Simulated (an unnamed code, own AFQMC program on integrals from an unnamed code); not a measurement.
**CH₂Ge (singlet): quantum Monte Carlo beside coupled cluster at distance Ge1–C2 = 2.227 Å, cc-pVDZ**

Aim: compute CH₂Ge (singlet) with auxiliary-field quantum Monte Carlo on the same integrals as coupled cluster, and set the energies side by side.

Method: cc-pVDZ, frozen cores; program: unnamed code, Gaussian basis, and an in-house AFQMC program on its integrals; all values are calculated.

Plan: PBE (unrestricted); r2SCAN (unrestricted); PBE0 (unrestricted); B3LYP (unrestricted); wB97M-V (unrestricted); B2PLYP (unrestricted); CCSD(T) on RHF; CCSDT(Q) on RHF; Phaseless AFQMC, single-determinant trial on RHF; Free-projection AFQMC, CISD trial on RHF; UHF; CCSD(T) on UHF; CCSDT(Q) on UHF; Phaseless AFQMC, single-determinant trial on UHF.

5 further runs of the same task are left out: 5 that didn't finish.

### Step 1. What is computed

The geometry derives from a PBE0/def2-TZVP stationary point (not a proven minimum). One bond is set to the value named and the two fragments are kept rigid. No spin-orbit coupling is included. The filled d shell of Ge may be among the frozen orbitals whatever the setting's name suggests; the logs give the count.

4 atoms, charge 0, spin multiplicity 1.

Atoms are counted from 1 here; the program's logs count them from 0.

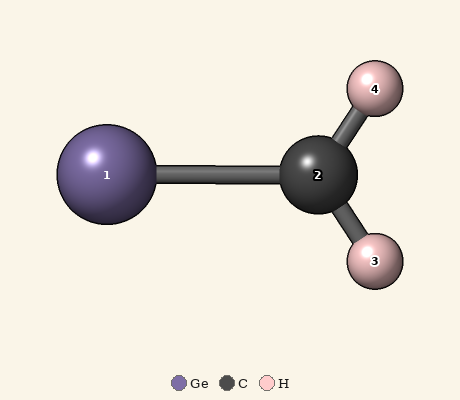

The structure; germanium purple, carbon dark grey, hydrogen pink; atoms are numbered from 1 in the order of the file.

### Step 2. PBE (unrestricted)

in.yaml reads:

```yaml
crystal:
  periodic: [false, false, false]
  atoms:
    - {symbol: Ge, position_ang: [0.000000, 0.000000, 0.374283]}
    - {symbol: C, position_ang: [0.000000, 0.000000, -1.852717]}
    - {symbol: H, position_ang: [0.000000, -0.912198, -2.448314]}
    - {symbol: H, position_ang: [0.000000, 0.912198, -2.448314]}
basis:
  gaussian: {orbitals: cc-pVDZ}
magnetization: {spin_polarized: true, initial_magnetization: 0}
hamiltonian: {xc: {name: PBE}}
output: {orbitals: {seedname: orbitals}}
```

Started as:

```console
> dft run in.yaml --threads 1 --pin off --events-out ev --progress --plain --max-ram 1382MiB
```

The log of the run:

```text
Functional definition: PBE
  name "PBE"
  cite "Perdew, Burke & Ernzerhof, Phys. Rev. Lett. 77, 3865 (1996) doi:10.1103/PhysRevLett.77.3865"
  parent pbe
  parameter kappa = 0.804
  parameter beta = 0.06672455060314922
  exchange = pbe_x(kappa = kappa, mu = beta*pi^2/3)
  correlation = pbe_c(beta = beta)
671 factors; their error is unknown
mean field evaluation 1: about -57555.3618 eV, gradient 5.2e1 eV
mean field evaluation 2: about -57430.8525 eV, gradient 9.1e1 eV
mean field evaluation 4: about -57569.3574 eV, gradient 2.1e1 eV
mean field evaluation 8: about -57573.7183 eV, gradient 3.0e-1 eV
mean field evaluation 16: about -57573.7089 eV, gradient 6.8e-5 eV
mean field evaluation 32: about -57573.7091 eV, gradient 1.2e-5 eV
mean field evaluation 64: about -57571.7437 eV, gradient 3.5e0 eV
mean field evaluation 96: about -57570.1712 eV, gradient 1.1e1 eV
mean field -57573.70912359 eV, -2115.7947854304 hartree, gradient 7.8e-6 eV, S^2 0.030957; 12 other end points of the search recorded, 0 dependent functions left out
reference -57573.70915003 eV, -2115.7947864018 hartree; 20, 20 occupied and 31, 31 virtual orbitals, 671 factors
Total energy: -57573.70915003 eV, -2115.7947864018 hartree
```

It took 6 s on 1 thread of Intel Xeon Platinum 8488C (Sapphire Rapids), shared host.

From the report: ⟨S²⟩ of the determinant 0.031 (pure singlet: 0.00).

### Step 3. r2SCAN (unrestricted)

in.yaml: that of step 2 with these lines changed.

```diff
@@ -10,3 +10,2 @@
 magnetization: {spin_polarized: true, initial_magnetization: 0}
-hamiltonian: {xc: {name: PBE}}
-output: {orbitals: {seedname: orbitals}}
+hamiltonian: {xc: {name: r2SCAN}}
```

The command is unchanged.

The log of the run, shortened:

```text
Functional definition: r2SCAN
  name "r2SCAN"
  cite "Furness, Kaplan, Ning, Perdew & Sun, J. Phys. Chem. Lett. 11, 8208 (2020) doi:10.1021/acs.jpclett.0c02405"
  cite "Furness, Kaplan, Ning, Perdew & Sun, J. Phys. Chem. Lett. 11, 9248 (2020) doi:10.1021/acs.jpclett.0c03077"
  parent r2scan
[...]
671 factors; their error is unknown
[...]
mean field -57582.61182982 eV, -2116.1219538496 hartree, gradient 7.0e-6 eV, S^2 0.528059; 13 other end points of the search recorded, 0 dependent functions left out
reference -57582.61183890 eV, -2116.1219541836 hartree; 20, 20 occupied and 31, 31 virtual orbitals, 671 factors
Total energy: -57582.61183890 eV, -2116.1219541836 hartree
```

It took 13 s on 1 thread of Intel Xeon Platinum 8488C (Sapphire Rapids), shared host.

From the report: ⟨S²⟩ of the determinant 0.528 (pure singlet: 0.00). The determinant is far from a pure spin state, so its energy mixes those of several spin states (harmless only where they are near-degenerate, as at dissociation).

### Step 4. PBE0 (unrestricted)

in.yaml: that of step 3 with these lines changed.

```diff
@@ -10,2 +10,3 @@
 magnetization: {spin_polarized: true, initial_magnetization: 0}
-hamiltonian: {xc: {name: r2SCAN}}
+hamiltonian: {xc: {name: PBE0}}
+output: {orbitals: {seedname: orbitals}}
```

Same command.

The log of the run, shortened:

```text
Functional definition: PBE0
  name "PBE0"
  cite "Adamo & Barone, J. Chem. Phys. 110, 6158 (1999) doi:10.1063/1.478522"
  cite "Perdew, Burke & Ernzerhof, Phys. Rev. Lett. 77, 3865 (1996) doi:10.1103/PhysRevLett.77.3865"
  parent pbe
[...]
548 factors; integrals over basis functions are off by at most 1.3e-3 eV
[...]
mean field -57575.11465684 eV, -2115.8464378244 hartree, gradient 2.0e-6 eV, S^2 0.523883; 4 other end points of the search recorded, 0 dependent functions left out
reference -57575.11467782 eV, -2115.8464385954 hartree; 20, 20 occupied and 31, 31 virtual orbitals, 548 factors
Total energy: -57575.11467782 eV, -2115.8464385954 hartree
```

It took 4.9 s on 1 thread of Intel Xeon Platinum 8488C (Sapphire Rapids), shared host.

From the report: ⟨S²⟩ of the determinant 0.524 (pure singlet: 0.00). The determinant is far from a pure spin state, so its energy mixes those of several spin states (harmless only where they are near-degenerate, as at dissociation).

### Step 5. B3LYP (unrestricted)

in.yaml: that of step 4 with these lines changed.

```diff
@@ -10,3 +10,2 @@
 magnetization: {spin_polarized: true, initial_magnetization: 0}
-hamiltonian: {xc: {name: PBE0}}
-output: {orbitals: {seedname: orbitals}}
+hamiltonian: {xc: {name: B3LYP}}
```

Same command.

The log of the run, shortened:

```text
Functional definition: B3LYP
  name "B3LYP"
  cite "Stephens, Devlin, Chabalowski & Frisch, J. Phys. Chem. 98, 11623 (1994) doi:10.1021/j100096a001"
  cite "Becke, Phys. Rev. A 38, 3098 (1988) doi:10.1103/PhysRevA.38.3098"
  cite "Lee, Yang & Parr, Phys. Rev. B 37, 785 (1988) doi:10.1103/PhysRevB.37.785"
  cite "Vosko, Wilk & Nusair, Can. J. Phys. 58, 1200 (1980) doi:10.1139/p80-159"
[...]
548 factors; integrals over basis functions are off by at most 1.3e-3 eV
[...]
mean field -57585.07254183 eV, -2116.2123833483 hartree, gradient 5.6e-6 eV, S^2 0.369409; 9 other end points of the search recorded, 0 dependent functions left out
reference -57585.07272657 eV, -2116.2123901374 hartree; 20, 20 occupied and 31, 31 virtual orbitals, 548 factors
Total energy: -57585.07272657 eV, -2116.2123901374 hartree
```

It took 4.6 s on 1 thread of Intel Xeon Platinum 8488C (Sapphire Rapids), shared host.

From the report: ⟨S²⟩ of the determinant 0.369 (pure singlet: 0.00).

### Step 6. wB97M-V (unrestricted)

in.yaml: that of step 5 with these lines changed.

```diff
@@ -10,2 +10,3 @@
 magnetization: {spin_polarized: true, initial_magnetization: 0}
-hamiltonian: {xc: {name: B3LYP}}
+hamiltonian: {xc: {name: wB97M-V}}
+output: {orbitals: {seedname: orbitals}}
```

The command is unchanged.

The log of the run, shortened:

```text
Functional definition: wB97M-V
  name "wB97M-V"
  cite "Mardirossian & Head-Gordon, J. Chem. Phys. 144, 214110 (2016) doi:10.1063/1.4952647"
  cite "Becke, J. Chem. Phys. 107, 8554 (1997) doi:10.1063/1.475007"
  cite "Vydrov & Van Voorhis, J. Chem. Phys. 133, 244103 (2010) doi:10.1063/1.3521275"
  # Of w^i u^j: cxij and so on, Table III.
[...]
  gx(w, u) = 1 - cx + cx01*u + cx10*w
  gss(w, u) = css00 + css04*u^4 + css10*w + css20*w^2 + css43*w^4*u^3
  gos(w, u) = cos00 + cos10*w + (cos20 + cos21*u)*w^2 + (cos60 + cos61*u)*w^6
[...]
      + integral(e_c_pw_mod_opposite_spin*gos(b97_w_opposite, b97_u_opposite)) + vv10(b, c)
548 factors; integrals over basis functions are off by at most 1.3e-3 eV
161 factors; integrals over basis functions are off by at most 6.4e-6 eV
[...]
mean field -57579.80927265 eV, -2116.0189617733 hartree, gradient 5.6e-6 eV, S^2 0.523609; 3 other end points of the search recorded, 0 dependent functions left out
reference -57579.80930326 eV, -2116.0189628984 hartree; 20, 20 occupied and 31, 31 virtual orbitals, 548 factors
Total energy: -57579.80930326 eV, -2116.0189628984 hartree
```

It took 14 s on 1 thread of Intel Xeon Platinum 8488C (Sapphire Rapids), shared host.

From the report: ⟨S²⟩ of the determinant 0.524 (pure singlet: 0.00). The determinant is far from a pure spin state, so its energy mixes those of several spin states (harmless only where they are near-degenerate, as at dissociation).

### Step 7. B2PLYP (unrestricted)

in.yaml: that of step 6 with these lines changed.

```diff
@@ -10,3 +10,3 @@
 magnetization: {spin_polarized: true, initial_magnetization: 0}
-hamiltonian: {xc: {name: wB97M-V}}
-output: {orbitals: {seedname: orbitals}}
+hamiltonian: {xc: {name: B2PLYP}}
+correlation: {electrons: outside_noble_gas}
```

Same command.

The log of the run, shortened:

```text
Functional definition: B2PLYP
  name "B2PLYP"
  cite "Grimme, J. Chem. Phys. 124, 034108 (2006) doi:10.1063/1.2148954"
  cite "Becke, Phys. Rev. A 38, 3098 (1988) doi:10.1103/PhysRevA.38.3098"
  cite "Lee, Yang & Parr, Phys. Rev. B 37, 785 (1988) doi:10.1103/PhysRevB.37.785"
[...]
548 factors; integrals over basis functions are off by at most 1.3e-3 eV
[...]
mean field -57569.32113189 eV, -2115.6335297096 hartree, gradient 5.4e-6 eV, S^2 0.708553; 8 other end points of the search recorded, 0 dependent functions left out
15 core orbitals not correlated: weight in the atoms' cores, before any rotation towards them, 1.000 or more for the frozen orbitals, at most 0.000 for the correlated occupied ones
reference -57569.32125040 eV, -2115.6335340646 hartree; 5, 5 occupied and 31, 31 virtual orbitals, 548 factors
second order -6.33214867 eV of doubles, -0.00000000 eV of singles
Total energy: -57571.03093054 eV, -2115.6963636509 hartree
```

It took 7 s on 1 thread of Intel Xeon Platinum 8488C (Sapphire Rapids), shared host.

From the report: ⟨S²⟩ of the determinant 0.709 (pure singlet: 0.00). The determinant is far from a pure spin state, so its energy mixes those of several spin states (harmless only where they are near-degenerate, as at dissociation).

### Step 8. CCSD(T) on RHF

in.yaml: that of step 7 with these lines changed.

```diff
@@ -9,4 +9,3 @@
   gaussian: {orbitals: cc-pVDZ}
-magnetization: {spin_polarized: true, initial_magnetization: 0}
-hamiltonian: {xc: {name: B2PLYP}}
-correlation: {electrons: outside_noble_gas}
+magnetization: {spin_polarized: false}
+correlation: {method: ccsd_t, electrons: outside_noble_gas, hamiltonian_folder: ham}
```

The command is unchanged.

The log of the run, shortened:

```text
Functional definition: HF
  name "HF"
  cite "Fock, Z. Phys. 61, 126 (1930) doi:10.1007/BF01340294"
  parent pbe
[...]
548 factors; integrals over basis functions are off by at most 1.3e-3 eV
[...]
mean field -57531.18634288 eV, -2114.2321020621 hartree, gradient 3.1e-6 eV, S^2 0.000000; 6 other end points of the search recorded, 0 dependent functions left out; unrestricted orbitals would lower it
[...]
determinant -57531.18634288 eV, -2114.2321020621 hartree, with singles and doubles -57538.25818109 eV, -2114.4919873229 hartree
determinant -57528.42086362 eV, -2114.1304725737 hartree, with singles and doubles -57534.07085683 eV, -2114.3381059947 hartree
determinant -57524.30157244 eV, -2113.9790914152 hartree, with singles and doubles -57530.74306504 eV, -2114.2158119019 hartree
[...]
unrestricted determinant -57532.35817819 eV, -2114.2751662156 hartree, S^2 0.8932
15 core orbitals not correlated: weight in the atoms' cores, before any rotation towards them, 1.000 or more for the frozen orbitals, at most 0.000 for the correlated occupied ones
reference -57531.18634288 eV, -2114.2321020621 hartree; 5, 5 occupied and 31, 31 virtual orbitals, 548 factors
second order -6.27038774 eV of doubles, -0.00000000 eV of singles
cycle   1  -6.52705335 eV  change   -3.2e-1 eV  update   1.2e-1
[...]
cycle  11  -7.07173861 eV  change    1.2e-6 eV  update   4.3e-6
perturbative correction -0.40638600 eV, -0.0149344101 hartree
WARN: these amplitudes may be one of several solutions (largest doubles amplitude 0.28, level shift 0.20 eV)
Total energy: -57538.66446749 eV, -2114.5069180728 hartree
```

Wall time 4.4 s (1 thread of Intel Xeon Platinum 8488C (Sapphire Rapids), shared host).

From the report: correlation -7.4781 eV; T1 0.033; largest double amplitude 0.28. The report flags that the cluster equations may have other roots.

This run also writes the integrals to the folder ham.

### Step 9. CCSDT(Q) on RHF

in.yaml: that of step 8 with these lines changed.

```diff
@@ -10,2 +10,2 @@
 magnetization: {spin_polarized: false}
-correlation: {method: ccsd_t, electrons: outside_noble_gas, hamiltonian_folder: ham}
+correlation: {method: ccsdt_q, electrons: outside_noble_gas}
```

Same command.

The log of the run, shortened:

```text
Functional definition: HF
  name "HF"
  cite "Fock, Z. Phys. 61, 126 (1930) doi:10.1007/BF01340294"
  parent pbe
[...]
969 factors; integrals over basis functions are off by at most 1.6e-7 eV
[...]
mean field -57531.18638212 eV, -2114.2321035040 hartree, gradient 4.9e-6 eV, S^2 0.000000; 6 other end points of the search recorded, 0 dependent functions left out; unrestricted orbitals would lower it
determinant -57531.18638212 eV, -2114.2321035040 hartree, with singles and doubles -57538.25820997 eV, -2114.4919883841 hartree
determinant -57528.42090364 eV, -2114.1304740444 hartree, with singles and doubles -57534.07091786 eV, -2114.3381082375 hartree
determinant -57524.30161811 eV, -2113.9790930934 hartree, with singles and doubles -57530.74310832 eV, -2114.2158134923 hartree
[...]
unrestricted determinant -57532.35821999 eV, -2114.2751677516 hartree, S^2 0.8932
15 core orbitals not correlated: weight in the atoms' cores, before any rotation towards them, 1.000 or more for the frozen orbitals, at most 0.000 for the correlated occupied ones
reference -57531.18638212 eV, -2114.2321035040 hartree; 5, 5 occupied and 31, 31 virtual orbitals, 969 factors
second order -6.27040770 eV of doubles, -0.00000000 eV of singles
cycle   1  -6.52704132 eV  change   -3.2e-1 eV  update   1.4e-1
[...]
cycle  18  -7.49696037 eV  change    4.0e-7 eV  update   3.7e-7
perturbative correction -0.05064246 eV, -0.0018610762 hartree
WARN: these amplitudes may be one of several solutions (largest doubles amplitude 0.34, level shift 0.20 eV)
Total energy: -57538.73398495 eV, -2114.5094727921 hartree
```

Run time: 9 s. Hardware: 1 thread of Intel Xeon Platinum 8488C (Sapphire Rapids), shared host.

From the report: correlation -7.5476 eV; T1 0.031; largest double amplitude 0.34. The report flags that the cluster equations may have other roots.

### Step 10. Phaseless AFQMC, single-determinant trial on RHF

It reads the integrals that the CCSD(T) run on this determinant wrote.

Started as:

```console
> afqmc ham --method phaseless --trial hf --walkers 140 --populations 1 --least-time 40 --time-step 0.005 --steps-per-block 20 --equilibration-blocks 112 --max-blocks 600 --target-error 0.00114 --factor-cut 1e-05 --seed 7141 --taylor-order 6
```

The log of the run:

```text
orbitals 36  electrons 5 5  factors 278 of 548
reference energy -2114.23210206 Eh
CCSD correlation -0.25988130 Eh in 11 cycles, weight of the determinant in the CISD state 0.8041
energy of the start -2114.232102 Eh
 block  time / (1/Eh)  mean weight  energy / Eh
     1     0.100  1.0008  -2114.275381
     2     0.200  1.0013  -2114.313243
     3     0.300  1.0010  -2114.347245
     4     0.400  1.0008  -2114.375801
     5     0.500  1.0002  -2114.389865
     6     0.600  1.0008  -2114.418651
     7     0.700  1.0017  -2114.420870
     8     0.800  1.0019  -2114.442863
     9     0.900  1.0015  -2114.451391
    10     1.000  1.0000  -2114.453530
    18     1.800  1.0012  -2114.467045
    35     3.500  0.9993  -2114.454517
    52     5.200  0.9998  -2114.476261
    69     6.900  1.0006  -2114.504588
    86     8.600  1.0007  -2114.484268
   103    10.300  1.0012  -2114.492485
   120    12.000  0.9982  -2114.490372
   137    13.700  0.9999  -2114.484885
   154    15.400  0.9994  -2114.500767
   171    17.100  1.0006  -2114.517127
   188    18.800  0.9997  -2114.550038
   205    20.500  0.9999  -2114.482967
   222    22.200  1.0006  -2114.507495
   239    23.900  0.9995  -2114.531719
   256    25.600  0.9995  -2114.489734
   273    27.300  1.0001  -2114.474309
   290    29.000  1.0003  -2114.508576
   307    30.700  0.9988  -2114.519956
   324    32.400  0.9995  -2114.534219
   341    34.100  1.0000  -2114.506261
   358    35.800  1.0009  -2114.574695
   375    37.500  1.0002  -2114.466447
   392    39.200  0.9993  -2114.508673
   409    40.900  0.9991  -2114.517601
   426    42.600  1.0014  -2114.506771
   443    44.300  0.9988  -2114.475620
   460    46.000  0.9995  -2114.514344
   477    47.700  1.0007  -2114.500766
   494    49.400  1.0000  -2114.508603
   511    51.100  0.9986  -2114.461350
   528    52.800  1.0005  -2114.466892
   545    54.500  0.9993  -2114.478140
   562    56.200  0.9995  -2114.526911
   579    57.900  1.0004  -2114.594424
   596    59.600  0.9988  -2114.497295
   613    61.300  1.0012  -2114.476054
   630    63.000  1.0007  -2114.480146
   647    64.700  0.9999  -2114.494169
   664    66.400  0.9992  -2114.473440
   681    68.100  1.0001  -2114.499730
   698    69.800  1.0018  -2114.485260
blocks merged  error / Eh  count
     1  0.001270  600
     2  0.001705  300
     4  0.002227  150
     8  0.002844  75
    16  0.003646  37
    32  0.004217  18
    64  0.004950  9
energy -2114.505435 +/- 0.004217 Eh
```

Energy -57538.6241 ± 0.1147 eV. The run doesn't count as converged. Caveats: constraint bias not in the error; halves of the run differ; error above the target; other roots.

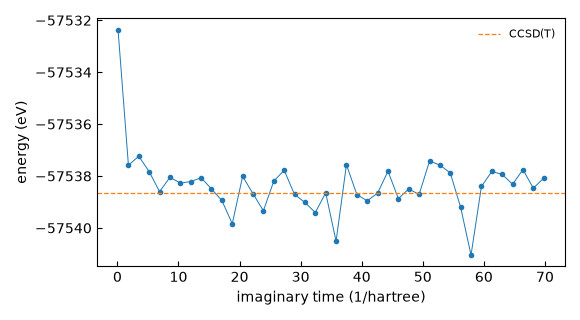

Block energies along the walk.

### Step 11. Free-projection AFQMC, CISD trial on RHF

It reads the integrals that the CCSD(T) run on this determinant wrote.

Started as:

```console
> afqmc ham --method free --trial cisd --walkers 70 --time-step 0.03 --max-blocks 80 --target-error 0.00038 --factor-cut 1e-05 --seed 9933 --times 0,0.21,0.42,0.81,1.2,1.8,2.4,3 --taylor-order 8
```

The log of the run:

```text
orbitals 36  electrons 5 5  factors 278 of 548
reference energy -2114.23210206 Eh
CCSD correlation -0.25988130 Eh in 11 cycles, weight of the determinant in the CISD state 0.8041
repeat  energy at the last time / Eh  error
    10  -2114.510869  0.002519
    20  -2114.509449  0.001670
    30  -2114.508261  0.001570
    40  -2114.508412  0.001305
    50  -2114.508796  0.001303
    60  -2114.508146  0.001252
    70  -2114.508242  0.001169
    80  -2114.508128  0.001063
time / (1/Eh)  energy / Eh  error  mean overlap
  0.00  -2114.492669  0.000582  1.2485
  0.21  -2114.498348  0.000609  1.2606
  0.42  -2114.501771  0.000607  1.2552
  0.81  -2114.505062  0.000606  1.2423
  1.20  -2114.506262  0.000644  1.2589
  1.80  -2114.506747  0.000666  1.2893
  2.40  -2114.508918  0.000901  1.3043
  3.00  -2114.508128  0.001063  1.3186
energy -2114.508128 +/- 0.001063 Eh
```

Energy -57538.6974 ± 0.0289 eV. Caveats: remainder of the start not in the error; error above the target; other roots.

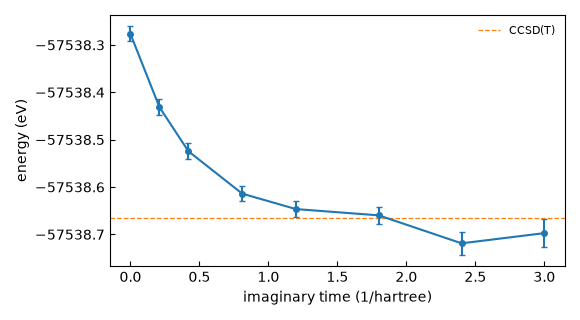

Energy against projection time, with error bars.

### Step 12. UHF

in.yaml: that of step 9 with these lines changed.

```diff
@@ -9,3 +9,4 @@
   gaussian: {orbitals: cc-pVDZ}
-magnetization: {spin_polarized: false}
-correlation: {method: ccsdt_q, electrons: outside_noble_gas}
+magnetization: {spin_polarized: true, initial_magnetization: 0}
+hamiltonian: {xc: hf}
+output: {orbitals: {seedname: orbitals}}
```

Started as:

```console
> dft run in.yaml --threads 1 --pin off --events-out ev --progress --plain --max-ram 1382MiB
```

The log of the run, shortened:

```text
Functional definition: HF
  name "HF"
  cite "Fock, Z. Phys. 61, 126 (1930) doi:10.1007/BF01340294"
  parent pbe
[...]
548 factors; integrals over basis functions are off by at most 1.3e-3 eV
[...]
mean field -57532.35817819 eV, -2114.2751662156 hartree, gradient 4.1e-6 eV, S^2 0.893160; 9 other end points of the search recorded, 0 dependent functions left out
reference -57532.35817819 eV, -2114.2751662156 hartree; 20, 20 occupied and 31, 31 virtual orbitals, 548 factors
Total energy: -57532.35817819 eV, -2114.2751662156 hartree
```

Run time: 4.3 s. Hardware: 1 thread of Intel Xeon Platinum 8488C (Sapphire Rapids), shared host.

From the report: ⟨S²⟩ of the determinant 0.893 (pure singlet: 0.00). The determinant is far from a pure spin state, so its energy mixes those of several spin states (harmless only where they are near-degenerate, as at dissociation).

(Part 1 of 2 ends here.)
